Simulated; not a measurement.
# Br_F in YF3 (Pnma), charge +1

How does the lattice of YF3 (Pnma) respond to Br_F at charge +1, and which states lie at the filling edge? The model is a cell of 64 host atoms with 1 F taken out and 1 Br put in.

Method: plane-wave PAW DFT, PBEsol and r2SCAN; relaxation and single points of a defect supercell at fixed charge in a uniform background.

### Step 1. The structure

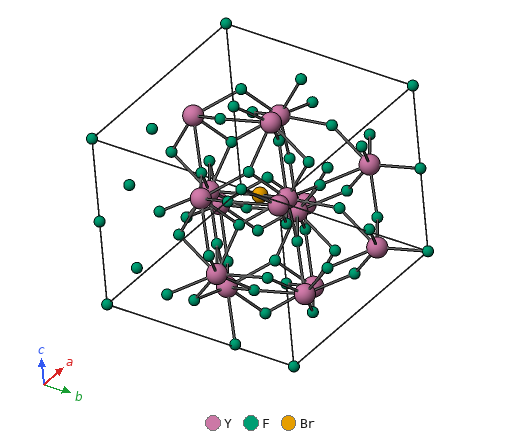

The cell as given, from a free direction (yttrium pink, fluorine teal, bromine orange). Bonds to atoms that aren't drawn are left out. Some periodic images of atoms are drawn too.

The cell holds 64 atoms: 16 Y, 47 F and 1 Br. Its edges and angles: a = 9.320 Å, b = 9.320 Å, c = 8.738 Å, α = 90.0°, β = 90.0°, γ = 85.6°. It derives from YF3 (space group Pnma). Nearest the centre at fractional (0.614, 0.449, 0.689): Br58 at 0.00 Å, Y36 at 2.28 Å, Y40 at 2.28 Å, Y37 at 2.30 Å, F47 at 2.50 Å, F42 at 2.56 Å, F22 at 2.57 Å, F28 at 2.58 Å. The cell carries charge +1.

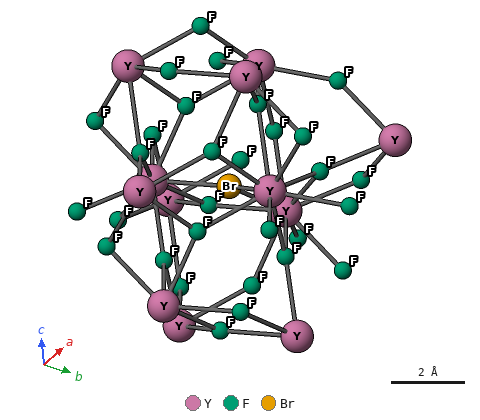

The atoms within 5 Å of the centre.

Coordinates:

```xyz
64
Lattice="6.3310 6.8394 0.0000 -6.3310 6.8394 0.0000 0.0000 0.0000 8.7381" Properties=species:S:1:pos:R:3 pbc="T T T"
Y    -2.3368    5.1295    4.1010
Y     3.9943    5.1295    4.1010
Y    -0.8287    1.7098    1.9165
Y    -0.8287    8.5492    1.9165
Y     0.8287    5.1295    2.4525
Y     0.8287   11.9689    2.4525
Y    -3.9943    8.5492    0.2680
Y     2.3368    8.5492    0.2680
F     1.0450    2.9878    1.6515
F     1.0450    9.8272    1.6515
F     2.1205    3.8515    3.8360
F     2.1205   10.6909    3.8360
F    -2.1205    7.2712    0.5330
F     4.2105    7.2712    0.5330
F    -1.0450    6.4075    2.7175
F     5.2860    6.4075    2.7175
F    -3.0192    8.5492    2.5753
F     3.3118    8.5492    2.5753
F    -0.1463    5.1295    0.3908
F    -0.1463   11.9689    0.3908
F     0.1463    1.7098    3.9782
F     0.1463    8.5492    3.9782
F    -3.3118    5.1295    1.7937
F     3.0192    5.1295    1.7937
F    -5.2860    7.2712    1.6515
F     1.0450    7.2712    1.6515
F    -4.2105    6.4075    3.8360
F     2.1205    6.4075    3.8360
F    -2.1205    2.9878    0.5330
F    -2.1205    9.8272    0.5330
F    -1.0450    3.8515    2.7175
F    -1.0450   10.6909    2.7175
Y    -2.3368    5.1295    8.4700
Y     3.9943    5.1295    8.4700
Y    -0.8287    1.7098    6.2855
Y    -0.8287    8.5492    6.2855
Y     0.8287    5.1295    6.8216
Y     0.8287   11.9689    6.8216
Y    -3.9943    8.5492    4.6370
Y     2.3368    8.5492    4.6370
F     1.0450    2.9878    6.0206
F     1.0450    9.8272    6.0206
F     2.1205    3.8515    8.2051
F     2.1205   10.6909    8.2051
F    -2.1205    7.2712    4.9020
F     4.2105    7.2712    4.9020
F    -1.0450    6.4075    7.0865
F     5.2860    6.4075    7.0865
F    -3.0192    8.5492    6.9444
F     3.3118    8.5492    6.9444
F    -0.1463    5.1295    4.7598
F    -0.1463   11.9689    4.7598
F     0.1463    1.7098    8.3472
F     0.1463    8.5492    8.3472
F    -3.3118    5.1295    6.1627
F     3.0192    5.1295    6.1627
F    -5.2860    7.2712    6.0206
Br    1.0450    7.2712    6.0206
F    -4.2105    6.4075    8.2051
F     2.1205    6.4075    8.2051
F    -2.1205    2.9878    4.9020
F    -2.1205    9.8272    4.9020
F    -1.0450    3.8515    7.0865
F    -1.0450   10.6909    7.0865
```

The host's dielectric constants go in as inputs: (2.82, 2.74, 2.68) for the electrons alone, (10.04, 9.91, 15.72) with the ions, from a response run on this crystal (DFPT, PBEsol) at that run's own cell.

The cell's shortest repeat is 8.7 Å.

Spin is on, and the cell's moment is fixed at 1 μB.

### Step 2. Relaxation, PBEsol

Each atom starts 0.05 Å or so off its site in a random direction. Forces are taken at one point at (¼, ¼, ¼). The cell holds 1 electron fewer than the neutral one, with a uniform background that keeps it neutral on the whole. The electron count is odd, so at least one spin is unpaired; this run locks the moment at 1 μB.

Contents of qp1_M1.relax/input.yaml:

```yaml
crystal:
  lattice:
    - [6.33103595, 6.83936158, 0.0]
    - [-6.33103595, 6.83936158, 0.0]
    - [0.0, 0.0, 4.36903083]
  atoms:
    - { symbol: "Y", position: [0.19045052, 0.55954948, 0.93865484] }
    - { symbol: "Y", position: [0.69045052, 0.05954948, 0.93865484] }
    - { symbol: "Y", position: [0.05954948, 0.19045052, 0.43865484] }
    - { symbol: "Y", position: [0.55954948, 0.69045052, 0.43865484] }
    - { symbol: "Y", position: [0.44045052, 0.30954948, 0.56134516] }
    - { symbol: "Y", position: [0.94045052, 0.80954948, 0.56134516] }
    - { symbol: "Y", position: [0.30954948, 0.94045052, 0.06134516] }
    - { symbol: "Y", position: [0.80954948, 0.44045052, 0.06134516] }
    - { symbol: F, position: [0.30095837, 0.13589913, 0.3780092] }
    - { symbol: F, position: [0.80095837, 0.63589913, 0.3780092] }
    - { symbol: F, position: [0.44904163, 0.11410087, 0.8780092] }
    - { symbol: F, position: [0.94904163, 0.61410087, 0.8780092] }
    - { symbol: F, position: [0.36410087, 0.69904163, 0.1219908] }
    - { symbol: F, position: [0.86410087, 0.19904163, 0.1219908] }
    - { symbol: F, position: [0.38589913, 0.55095837, 0.6219908] }
    - { symbol: F, position: [0.88589913, 0.05095837, 0.6219908] }
    - { symbol: F, position: [0.38655222, 0.86344778, 0.58945129] }
    - { symbol: F, position: [0.88655222, 0.36344778, 0.58945129] }
    - { symbol: F, position: [0.36344778, 0.38655222, 0.08945129] }
    - { symbol: F, position: [0.86344778, 0.88655222, 0.08945129] }
    - { symbol: F, position: [0.13655222, 0.11344778, 0.91054871] }
    - { symbol: F, position: [0.63655222, 0.61344778, 0.91054871] }
    - { symbol: F, position: [0.11344778, 0.63655222, 0.41054871] }
    - { symbol: F, position: [0.61344778, 0.13655222, 0.41054871] }
    - { symbol: F, position: [0.11410087, 0.94904163, 0.3780092] }
    - { symbol: F, position: [0.61410087, 0.44904163, 0.3780092] }
    - { symbol: F, position: [0.13589913, 0.80095837, 0.8780092] }
    - { symbol: F, position: [0.63589913, 0.30095837, 0.8780092] }
    - { symbol: F, position: [0.05095837, 0.38589913, 0.1219908] }
    - { symbol: F, position: [0.55095837, 0.88589913, 0.1219908] }
    - { symbol: F, position: [0.19904163, 0.36410087, 0.6219908] }
    - { symbol: F, position: [0.69904163, 0.86410087, 0.6219908] }
  supercell: [1, 1, 2]
  defects: [{ substitution: { at: 57, symbol: Br } }]
total_charge: 1
basis:
  ecutwfc: 420
  xc_grid: 2
hamiltonian:
  xc: pbesol
kpoints:
  mp_grid: { grid: [1, 1, 1], shift: [0.25, 0.25, 0.25] }
magnetization:
  spin_polarized: true
  initial_magnetization: 1
  spin_locking: { lock_magnetization: hard }
scf:
  occupations: { method: fixed }
  max_iter: 80
output:
  forces: true
  charged_corrections: { epsilon: [2.82, 2.74, 2.68], static_epsilon: [10.04, 9.91, 15.72] }
relax:
  f_tol: 0.02
  max_steps: 80
  random_displacement: { amplitude: 0.05, seed: 3917 }
checkpoint:
  write: "../qp1_M1.relax.run"
  compress: false
  write_wavefunctions: true
  write_every: 100000
```

On the command line:

```bash
> dft run input.yaml --threads 4 --pin off --max-ram 7536MiB --backend cpu --events-out ev --progress --plain --runs-dir out
```

Numbers of over 12 decimals in the logs are rounded to 6 here.

The program printed:

```text
[... repeated set-up lines and file paths are left out, and long positions are rounded to six places ...]
Engine: dft, aarch64-unknown-linux-gnu
Pseudopotentials: kind: paw
Pseudopotential: Y, paw, valence charge 11, recommended cutoff 420 eV (normal), Y.paw
Pseudopotential: F, paw, valence charge 7, recommended cutoff 420 eV (normal), F.paw
Pseudopotential: Br, paw, valence charge 7, recommended cutoff 420 eV (normal), Br.paw
Functional definition: PBEsol
  exchange = pbesol_x
  correlation = pbesol_c
Crystal: 64 atoms, lattice volume = 756.720 Å³
Basis set: ecut = 420 eV, 14795 PW (Γ), exchange–correlation on 128×128×120 points (8 copies of the dense FFT grid, shifted against one another)
Bands: 320, of which v1, the nominal top of the filled ones, is band 256 counted from 1 (255 counted from 0)
Symmetry: 1 space group operations
k-points: 1
Non-local potential: Y, projectors of the file, l = 0: 3, l = 1: 2, l = 2: 2, l = 3: 1
Non-local potential: F, projectors of the file, l = 0: 2, l = 1: 2, l = 2: 1
Non-local potential: Br, projectors of the file, l = 0: 2, l = 1: 2, l = 2: 2
PAW form: soft (Blöchl's): semilocal exchange-correlation on the pseudo side does not see the compensation charge
PAW frozen core: Y, regenerated for the run's functional, and the local potential with it (the file was generated under x = pbe(κ = 0.804, μ = 0.219515), c = pbe(β = 0.066725))
PAW frozen core: F, regenerated for the run's functional, and the local potential with it (the file was generated under x = pbe(κ = 0.804, μ = 0.219515), c = pbe(β = 0.066725))
PAW frozen core: Br, regenerated for the run's functional, and the local potential with it (the file was generated under x = pbe(κ = 0.804, μ = 0.219515), c = pbe(β = 0.066725))
PAW one-centre angular grid: Y, 590 points (default); XC on 64 Gauss nodes
PAW one-centre angular grid: F, 110 points (default); XC on 64 Gauss nodes
PAW one-centre angular grid: Br, 110 points (default); XC on 64 Gauss nodes
Initial density: superposition of atomic densities (chi_scale 0.1, normalization cell, long waves kept (reshape's long-wave potential 0.28 eV rms))
Starting moments: Σ|m| = 1 μB on 64 of 64 sites
Initial wavefunctions: pseudopotential atomic-orbital guess
Functional: x = pbesol(κ = 0.804, μ = 0.123457), c = pbesol(β = 0.046)
SCF iter   1: F=—  HF=-101235.880454 eV  |F-HF|=—  |Δ(HF+E_count)|=         —  Δρ=5.57e-2 (↑5.23e-2 ↓5.57e-2)  dr2=8.85e1  dr2_m=4.23e-1  M=1.000 μB ∫|m|=1.077 μB  β_m=0.30  ethr=3.10e-3  ⟨swp⟩=5.0  Hψ=1948  notcnv=0  defer=122
preconditioner: auto → Resta (q_TF=auto, 2.555 Å⁻¹)  ε∞=4.4  [insulator: Δε(μ)=0.065 eV  Ē_g=16.056 eV  n_scr=218 (ndim 8)  ℏωp=29.5 eV  f_vac=0.000  ε∞_Penn≈4.4]
spin=Collinear: Resta preconditioning applied to the charge; magnetization (m = ρ↑ − ρ↓) channel mixes plain (no charge-response kernel on spin).
SCF iter   2: F=—  HF=-101217.610156 eV  |F-HF|=—  |Δ(HF+E_count)|=    1.83e1  Δρ=2.57e-2 (↑2.23e-2 ↓2.57e-2)  dr2=2.29e1  dr2_m=2.23e-1  M=1.000 μB ∫|m|=1.096 μB  β_m=0.40  ethr=3.10e-3  ⟨swp⟩=3.0  Hψ=1038  notcnv=0  defer=123
SCF iter   3: F=—  HF=-101212.223677 eV  |F-HF|=—  |Δ(HF+E_count)|=    5.39e0  Δρ=2.59e-2 (↑1.14e-2 ↓2.59e-2)  dr2=1.20e1  dr2_m=7.30e-1  M=1.000 μB ∫|m|=1.131 μB  β_m=0.40  ethr=3.10e-3  ⟨swp⟩=3.0  Hψ=1056  notcnv=0  defer=122
SCF iter   4: F=—  HF=-101210.961236 eV  |F-HF|=—  |Δ(HF+E_count)|=    1.26e0  Δρ=1.33e-2 (↑6.71e-3 ↓1.33e-2)  dr2=3.38e0  dr2_m=1.89e-1  M=1.000 μB ∫|m|=1.125 μB  β_m=0.45  ethr=2.36e-3  ⟨swp⟩=2.0  Hψ=793  notcnv=0  defer=123
SCF iter   5: F=—  HF=-101210.376145 eV  |F-HF|=—  |Δ(HF+E_count)|=   5.85e-1  Δρ=9.00e-3 (↑4.21e-3 ↓9.00e-3)  dr2=1.12e0  dr2_m=9.52e-2  M=1.000 μB ∫|m|=1.114 μB  β_m=0.46  ethr=6.61e-4  ⟨swp⟩=3.0  Hψ=1081  notcnv=0  defer=125
SCF iter   6: F=—  HF=-101210.278940 eV  |F-HF|=—  |Δ(HF+E_count)|=   9.72e-2  Δρ=6.10e-3 (↑1.95e-3 ↓6.10e-3)  dr2=4.83e-1  dr2_m=6.07e-2  M=1.000 μB ∫|m|=1.112 μB  β_m=0.58  ethr=2.18e-4  ⟨swp⟩=2.0  Hψ=749  notcnv=0  defer=125
SCF iter   7: F=—  HF=-101210.237119 eV  |F-HF|=—  |Δ(HF+E_count)|=   4.18e-2  Δρ=3.32e-3 (↑8.34e-4 ↓3.32e-3)  dr2=1.09e-1  dr2_m=1.75e-2  M=1.000 μB ∫|m|=1.099 μB  β_m=0.58  ethr=9.46e-5  ⟨swp⟩=3.5  Hψ=865  notcnv=0  defer=125
SCF iter   8: F=—  HF=-101210.230942 eV  |F-HF|=—  |Δ(HF+E_count)|=   6.18e-3  Δρ=2.42e-3 (↑6.95e-4 ↓2.42e-3)  dr2=9.71e-2  dr2_m=9.95e-3  M=1.000 μB ∫|m|=1.102 μB  β_m=0.55  ethr=2.14e-5  ⟨swp⟩=2.0  Hψ=1077  notcnv=0  defer=125
SCF iter   9: F=—  HF=-101210.232715 eV  |F-HF|=—  |Δ(HF+E_count)|=   1.77e-3  Δρ=1.56e-2 (↑2.67e-4 ↓1.56e-2)  dr2=3.15e0  dr2_m=4.23e-1  M=1.000 μB ∫|m|=1.156 μB  β_m=0.75  ethr=1.90e-5  ⟨swp⟩=3.0  Hψ=530  notcnv=0  defer=125  recentre
SCF iter  10: F=—  HF=-101210.224249 eV  |F-HF|=—  |Δ(HF+E_count)|=   8.47e-3  Δρ=1.43e-3 (↑4.06e-4 ↓1.43e-3)  dr2=2.80e-2  dr2_m=2.79e-3  M=1.000 μB ∫|m|=1.096 μB  β_m=0.65  ethr=1.90e-5  ⟨swp⟩=2.0  Hψ=522  notcnv=0  defer=125
SCF iter  11: F=—  HF=-101210.223371 eV  |F-HF|=—  |Δ(HF+E_count)|=   8.77e-4  Δρ=1.35e-3 (↑2.23e-4 ↓1.35e-3)  dr2=1.52e-2  dr2_m=2.99e-3  M=1.000 μB ∫|m|=1.094 μB  β_m=0.58  ethr=5.49e-6  ⟨swp⟩=2.0  Hψ=801  notcnv=0  defer=125
[...]
relax step   3: F+E_penalty+E_count = -101214.61704364 eV  Δ(F+E_penalty+E_count) = -9.294e-1 eV  max|allowed force component| = 3.363e-1 eV/Å  Δτ_max = 0.1699 Å  (6 SCF iters, dr2 threshold 1.00e-4 eV, accepted)
relax step   4: F+E_penalty+E_count = -101214.74690954 eV  Δ(F+E_penalty+E_count) = -1.299e-1 eV  max|allowed force component| = 1.944e-1 eV/Å  Δτ_max = 0.1147 Å  (7 SCF iters, dr2 threshold 7.07e-6 eV, accepted)
relax step   5: F+E_penalty+E_count = -101214.77454463 eV  Δ(F+E_penalty+E_count) = -2.764e-2 eV  max|allowed force component| = 5.513e-2 eV/Å  Δτ_max = 0.0667 Å  (8 SCF iters, dr2 threshold 2.36e-6 eV, accepted)
relax step   6: F+E_penalty+E_count = -101214.77787115 eV  Δ(F+E_penalty+E_count) = -3.327e-3 eV  max|allowed force component| = 2.643e-2 eV/Å  Δτ_max = 0.0266 Å  (9 SCF iters, accepted)
[...]
relax step   7: F+E_penalty+E_count = -101214.77835192 eV  Δ(F+E_penalty+E_count) = -4.808e-4 eV  max|allowed force component| = 6.983e-3 eV/Å  Δτ_max = 0.0123 Å  (7 SCF iters, accepted)
NSCF: frozen V_eff on 1 k-points
the band table was solved once a step of the walk had ended and its energy, with any forces and stress, was formed, with the checks that follow a solve (2728 applications of the Hamiltonian). They found nothing against the state; [...]
SCF converged after 7 iterations
Stability checked in part: among states of this total moment the steps that led to this state did not find it unstable. No probe was made; neither looks for a lower state of another moment (fixed_total_moment; see scf.lower_state_search)
Magnetization: 1.0000 μB (256.0000 up, 255.0000 down)
Absolute magnetization: 1.0829 μB (∫|ρ↑−ρ↓|, with the PAW one-centre terms)
Spin contamination: 0.0014 ħ² per cell (⟨S²⟩ above its minimum at these occupations)
Per-site moments (μB) at R_I (Å): [(0.000165684, 0.923091), (-7.662251886291167e-5, 0.934227), (1.0962063021966144e-5, 0.925741), [... 61 left out ...]
Free energy (F): -101214.778352 eV
Harris-Foulkes:  -101214.778352 eV  (|F-HF|=2.56e-9)
Internal energy: -101214.778352 eV  (E = F + TS)
E sigma→0 (E₀):  -101214.778352 eV
Fermi energy:    6.738268 (↑ 6.738268, ↓ 6.733823) eV
--- Per-component energies (eV) ---
  E_band       = -2414.893567
  E_kinetic    = 14731.719609
  E_local      = -32304.776637  (includes V_loc(G=0)·N_el)
  E_nonlocal   = 4353.703441
  E_hartree    = 11431.642414
  E_xc         = -6731.844551
  E_vxc        = -8077.914362  (∫ρ·V_xc dr)
  E_paw        = -55681.927015  (= ΣΔE_a)
  E_vpaw       = -3981.007632  (= ΣTr[D̂ρ^β])
  E_aug_tail   = 0.096147  (compensation charges beyond the density's cutoff)
  E_ewald      = -37017.859199
  E_core_change = 4.467439  (= ΣΔE_core)
  E_smearing   = -0.000000  (= −TS)
  E_closure    = 0.000000  (closes the sum)
  E_deformation_potential = 17.188623  (in the stress; not in F)
  Σ components = -101214.778352   (vs F -101214.778352, Δ=0.00e0)
--- Forces (eV/Å), atoms counted from 1 ---
  atom   1  Y      0.00414274    -0.00069480     0.00087281
  atom   2  Y      0.00090065    -0.00526685     0.00347129
  [... 19 atoms left out ...]
  atom  22  F     -0.00098632     0.00121896    -0.00152391
  [... 5 atoms left out ...]
  atom  28  F      0.00064331     0.00298005     0.00073542
  [... 7 atoms left out ...]
  atom  36  Y      0.00049863     0.00601322    -0.00160228
  atom  37  Y      0.00347275    -0.00468147    -0.00642994
  [... 2 atoms left out ...]
  atom  40  Y     -0.00555421     0.00170133    -0.00190647
  [... 1 atom left out ...]
  atom  42  F      0.00007357    -0.00033481     0.00028162
  [... 4 atoms left out ...]
  atom  47  F      0.00554679     0.00511461    -0.00466914
  [... 3 atoms left out ...]
  atom  51  F     -0.00630996    -0.00293952    -0.00015746
  [... 6 atoms left out ...]
  atom  58  Br    -0.00630307    -0.00289975    -0.00040572
  [... 1 atom left out ...]
  atom  60  F      0.00248767    -0.00296636     0.00698224
  [... 4 atoms left out ...]
  max |Σ_I F_I| component: 3.59e-5 eV/Å
--- Charged-cell corrections in eV (Makov–Payne, q = +1.000 e, ε = [10.040, 9.910, 15.720]) ---
  F (periodic)     = -101214.778352  (uncorrected; the corrections below are reported, never added to it)
  E_corr1          = +0.187644  (monopole, q²α_M/2ε̄L, of the cell on which ε is isotropic)
  F Makov-Payne    = -101214.590708  (F + E_corr1; no measured alignment; for a localised charge, not one spread in a band: unchecked)
  no potential alignment in this run, which stands beside a crystal: run the host's input off dft write-host-input, and read the two finished runs by dft place-levels (neither reads a slab, a wire or a sheet, whose cell leaves a vacuum)
--- Band table (eV) ---
  k-point 0 ↑: bands = ["-32.8012", "-32.7736", "-32.6931", "-32.6578", [... 312 left out ...] "15.8897", "15.9164", "15.9378", "15.9620"]
  k-point 0 ↓: bands = ["-32.8017", "-32.7748", "-32.6932", "-32.6598", [... 312 left out ...] "15.8952", "15.9198", "15.9442", "15.9646"]
--- Relaxed structure (7 steps of the walk, 7 accepted, 0 SCFs on fresh bases) ---
  F+E_penalty+E_count = -101214.77835192 eV   max|allowed force component| = 6.983e-3 eV/Å
  atoms:
    - { symbol: Y, position: [0.201293, 0.561725, 0.473042] }
    - { symbol: Y, position: [0.690685, 0.060678, 0.471365] }
    [... 19 atoms left out ...]
    - { symbol: F, position: [0.635869, 0.611583, 0.454464] }
    [... 5 atoms left out ...]
    - { symbol: F, position: [0.640101, 0.305190, 0.425337] }
    [... 7 atoms left out ...]
    - { symbol: Y, position: [0.556795, 0.705838, 0.728522] }
    - { symbol: Y, position: [0.405219, 0.291312, 0.807423] }
    [... 2 atoms left out ...]
    - { symbol: Y, position: [0.830592, 0.455757, 0.490975] }
    [... 1 atom left out ...]
    - { symbol: F, position: [0.802697, 0.639616, 0.678408] }
    [... 4 atoms left out ...]
    - { symbol: F, position: [0.381141, 0.545708, 0.815619] }
    [... 3 atoms left out ...]
    - { symbol: F, position: [0.365815, 0.383977, 0.554972] }
    [... 6 atoms left out ...]
    - { symbol: Br, position: [0.628508, 0.410348, 0.692171] }
    [... 1 atom left out ...]
    - { symbol: F, position: [0.627710, 0.300049, 0.947461] }
    [... 4 atoms left out ...]
```

It took 3.3 min on 4 threads of Arm Neoverse V2, shared host; peak memory 2.8 GiB; 13 min of CPU time.

The steps of the relaxation:

| step | energy less that of the first step (eV) | largest force component (eV/Å) |
| --- | --- | --- |
| 1 | 0.0000 | 7.5829 |
| 2 | -3.4643 | 1.8963 |
| 3 | -4.3937 | 0.3363 |
| 4 | -4.5236 | 0.1944 |
| 5 | -4.5512 | 0.0551 |
| 6 | -4.5545 | 0.0264 |
| 7 | -4.5550 | 0.0070 |

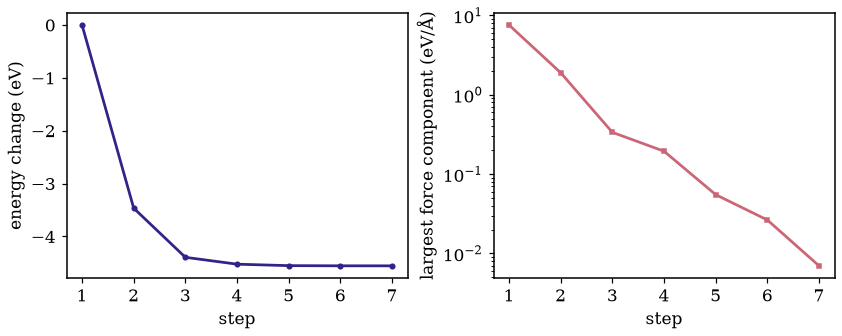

Energy and largest force along the relaxation.

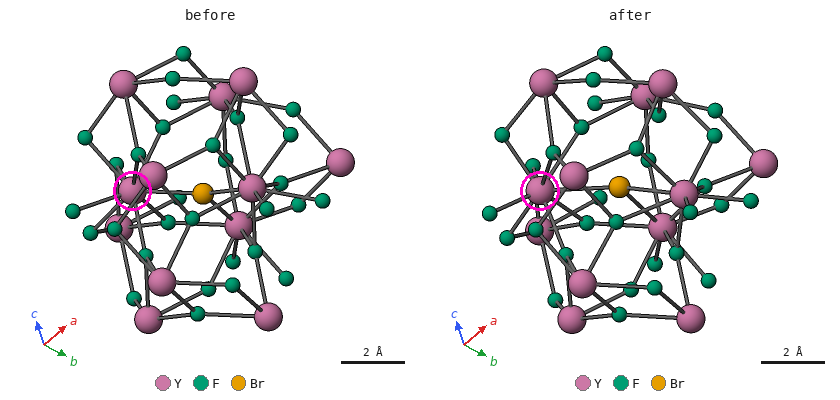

Before and after: the atoms that start within 5 Å of the centre. Y37, which moves most, is ringed if it is among them.

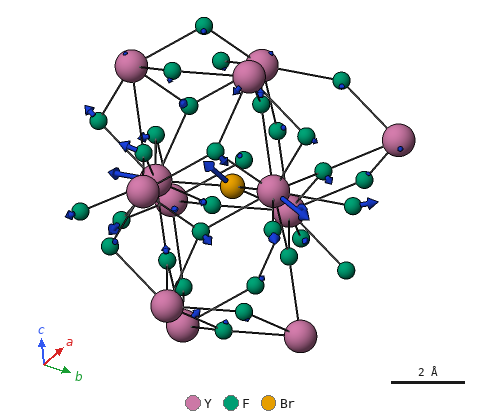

Displacements in the relaxation from the typed sites near the centre, exaggerated, the mean shift taken out; the longest in the cell stands for 0.45 Å.

The atoms that moved most (Å, from the sites as typed, ahead of the random displacement, the mean shift of all atoms taken out):

| atom | dx | dy | dz | length |
| --- | --- | --- | --- | --- |
| Y37 | -0.111 | -0.364 | 0.235 | 0.447 |
| Y40 | 0.032 | 0.250 | -0.346 | 0.428 |
| Br58 | 0.332 | -0.164 | 0.029 | 0.372 |
| F56 | 0.044 | -0.169 | 0.097 | 0.200 |
| F12 | 0.015 | 0.185 | -0.010 | 0.186 |
| F63 | -0.138 | -0.115 | -0.005 | 0.180 |
| Y36 | -0.119 | 0.088 | 0.082 | 0.169 |
| F18 | 0.037 | 0.013 | -0.153 | 0.158 |

The largest force component ends at 0.0070 eV/Å, within the tolerance of 0.02 eV/Å. The energy fell by 4.56 eV, counted from the randomly displaced start.

Neighbours of Br58 at the end:

| atom | distance (Å) |
| --- | --- |
| F60 | 2.456 |
| F28 | 2.528 |
| F50 | 2.632 |
| Y37 | 2.633 |
| Y40 | 2.634 |
| F56 | 2.738 |
| F51 | 2.754 |
| F47 | 2.761 |
| F42 | 2.784 |
| Y36 | 2.801 |
| F22 | 2.803 |

(Continued in part 2 of 2.)

[Logs are printed without paths, hosts, clocks, repeated set-up lines and the standing remarks that a program may print on its own settings, such as how far it seeks lower states.]

[Hosts, paths, dates, database ids (printed as entryN), source tags and the programs' standing remarks are cut or masked in the printed files.]

[A defect's name tells the site on which it was built; relaxed atoms can leave that site.]

[For some hosts the program warned that the k-mesh of the response run may be too coarse for force constants and the static dielectric constant; such warnings are not shown here.]
